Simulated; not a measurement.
# Zn (Im-3m): single point from an input typed as a dict

Wanted for Zn (Im-3m): a single point from an input typed as a dict.

This is Zn in the bcc structure; at room conditions it is hcp.

All numbers are computed with the Python package of the program. Level of theory: DFT PBE, plane waves, PAW.

## (1) Starting point

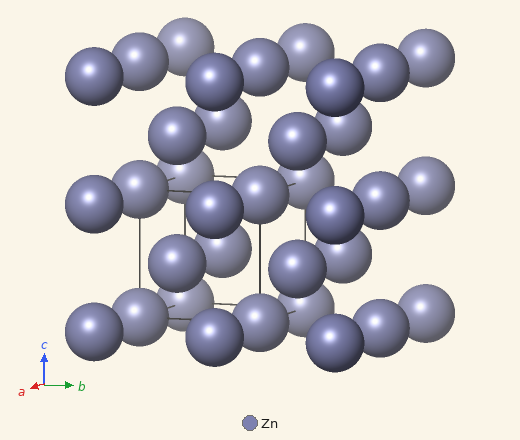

The structure that the script starts from, seen slightly off an axis (zinc blue). 2×2×2 cells are drawn. The cell is the conventional one. Atoms on cell faces are repeated.

No structure file is read: the coordinates are typed or built in the script.

## (2) Script

Contents of run_deck.py:

```python
"""Single point of Zn through the engine session."""

import dft as az
import numpy as np

config = {
    "crystal": {
        "lattice": [
            [-1.569037, 1.569037, 1.569037],
            [1.569037, -1.569037, 1.569037],
            [1.569037, 1.569037, -1.569037],
        ],
        "atoms": [{"symbol": "Zn", "position": [0.0, 0.0, 0.0]}],
    },
    "kpoints": {"mp_grid": {"grid": [10, 10, 10]}},
    "hamiltonian": {"xc": "pbe"},
    "scf": {"occupations": {"method": "gaussian", "width": 0.15}},
    "basis": {"ecutwfc": "420 eV"},
    "output": {"forces": True},
}

planned = az.Session.from_dict(config).plan(threads=1, pin="off")
done = planned.execute()
report = done.report

print(f"free energy      {report['free_energy_ev']:.5f} eV")
print(f"per atom         {report['free_energy_ev'] / len(done.lattice.sites):.5f} eV")
print(f"SCF iterations   {report['n_iterations']}  (converged: {report['converged']})")

# forces in eV per angstrom
forces = np.array(report["forces_ev_ang"])
norms = np.linalg.norm(forces, axis=1)
print("largest force {:.4f} eV/A on atom {}".format(norms.max(), norms.argmax()))
print(np.array2string(forces, precision=4, suppress_small=True))

print("energy terms (eV)")
for term, value in report["components"].items():
    if abs(value) > 1e-9:
        print(f"  {term:26s} {value:16.5f}")
```

## (3) What the engine is handed

The package turns the script's settings into the engine's input:

```yaml
crystal:
  lattice:
    - [-1.569037, 1.569037, 1.569037]
    - [1.569037, -1.569037, 1.569037]
    - [1.569037, 1.569037, -1.569037]
  atoms:
    - { symbol: Zn, position: [0.0, 0.0, 0.0] }
kpoints:
  mp_grid:
    grid: [10, 10, 10]
hamiltonian:
  xc: pbe
scf:
  occupations:
    method: gaussian
    width: 0.15
basis:
  ecutwfc: "420 eV"
output:
  forces: true
```

## (4) The run

Command:

```
python run_deck.py
```

Standard output:

```text
free energy      -3318.95535 eV
per atom         -3318.95535 eV
SCF iterations   6  (converged: True)
largest force 0.0000 eV/A on atom 0
[[-0.  0. -0.]]
energy terms (eV)
  e_band                             47.07828
  e_kinetic                         130.79585
  e_local                         -1541.42507
  e_nonlocal                        611.01913
  e_hartree                         645.71776
  e_xc                             -137.51513
  e_vxc                             -52.33776
  e_paw                           -1825.19266
  e_vpaw                           -392.42007
  e_augmentation_tail                -0.00030
  e_ewald                         -1202.35034
  e_smearing                         -0.00459
```

It took 0.5 s on 1 thread of Intel Xeon 6975P-C (Granite Rapids), shared host; peak memory 0.33 GiB.

## (5) The run's own record

The report of the run holds:

| item | value |
| --- | --- |
| SCF cycles in all | 6 |
| k-points solved | 47 |
| plane waves | 321 |
| bands | 10 |
| valence electrons | 12 |
| free energy (eV) | -3318.95535 |
| Fermi level (eV) | 11.086 |
| lowest empty less highest filled level on the mesh, by band count (eV) | -5.149 |

## (6) Results

```
       quantity          value
    free energy  -3318.9554 eV
gap on the mesh           none
  largest force     0.000 eV/Å
```

In words: The mesh shows no gap. All forces vanish by symmetry. Reading the output:
- The energy terms are those on the plane-wave grid, with the one-centre PAW part apart; e_band, e_vxc and e_vpaw aren't summands of the total.
- For a metal this k-point mesh is coarse: on a finer one energies can move by several to tens of meV an atom and pressures by half a GPa or more, differences at one mesh by less.
- This isn't the structure that Zn takes at ambient conditions.
- Gaps and levels are Kohn-Sham values on a finite set of k-points.
